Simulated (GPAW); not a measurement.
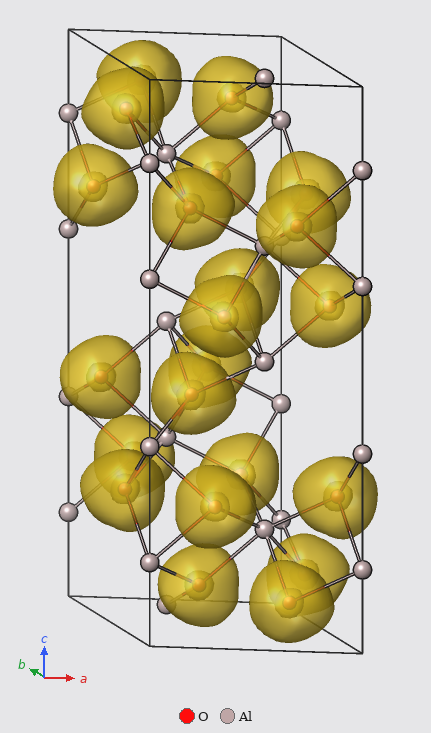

Figure. Al2O3. Isosurface of the electron localisation function at 0.65 (yellow), seen slightly off an axis. Core shells and regions of very low density are left out. Sticks mark near contacts.

Space group R-3c; computed pressure about 9 GPa in this cell.

Level of theory: GPAW 26.7.0, Kohn-Sham DFT of a periodic cell, PW91, PAW data sets made by gpaw-setup for the functional.

In a PAW calculation such maps are meaningful between the atoms, not at the nuclei.

```
CELL_PARAMETERS angstrom
4.76050 0.00000 0.00000
-2.38025 4.12271 0.00000
0.00000 0.00000 12.99560
ATOMIC_POSITIONS crystal
O 0.97335 0.64001 0.08333
O 0.64001 0.97335 0.41667
O 0.30668 0.30668 0.75000
O 0.00000 0.30668 0.25000
O 0.66667 0.64001 0.58333
O 0.33333 0.97335 0.91667
Al 0.33333 0.66667 0.31451
Al 0.00000 0.00000 0.64784
Al 0.66667 0.33333 0.98117
Al 0.00000 0.00000 0.14784
Al 0.66667 0.33333 0.48117
Al 0.33333 0.66667 0.81451
O 0.30668 0.00000 0.25000
O 0.97335 0.33333 0.58333
O 0.64001 0.66667 0.91667
Al 0.66667 0.33333 0.18549
Al 0.33333 0.66667 0.51883
Al 0.00000 0.00000 0.85216
Al 0.33333 0.66667 0.01883
Al 0.00000 0.00000 0.35216
Al 0.66667 0.33333 0.68549
O 0.35999 0.33333 0.08333
O 0.02665 0.66667 0.41667
O 0.69332 0.00000 0.75000
O 0.66667 0.02665 0.08333
O 0.33333 0.35999 0.41667
O 0.00000 0.69332 0.75000
O 0.69332 0.69332 0.25000
O 0.35999 0.02665 0.58333
O 0.02665 0.35999 0.91667
```

> Describe the localisation domains.

The surface consists of 18 regions on O in which the atom's valence shell and bonds are merged, counted in one cell of 30 atoms. Regions shared between cells count once.

Values along the shortest contacts:
Al–O (1.85 Å): the ELF peaks at about 0.85 in the valence shell of O, 0.7 Å from its nucleus, and is about 0.60 at the midpoint. Al–O (1.97 Å): the ELF peaks at about 0.85 in the valence shell of O, 0.7 Å from its nucleus, and is about 0.55 at the midpoint.

Timing: the GPAW run behind this (10 atoms in its input) took 2.6 min of wall time on one thread of Intel Xeon 6975P-C (Granite Rapids). The host was shared with other jobs.
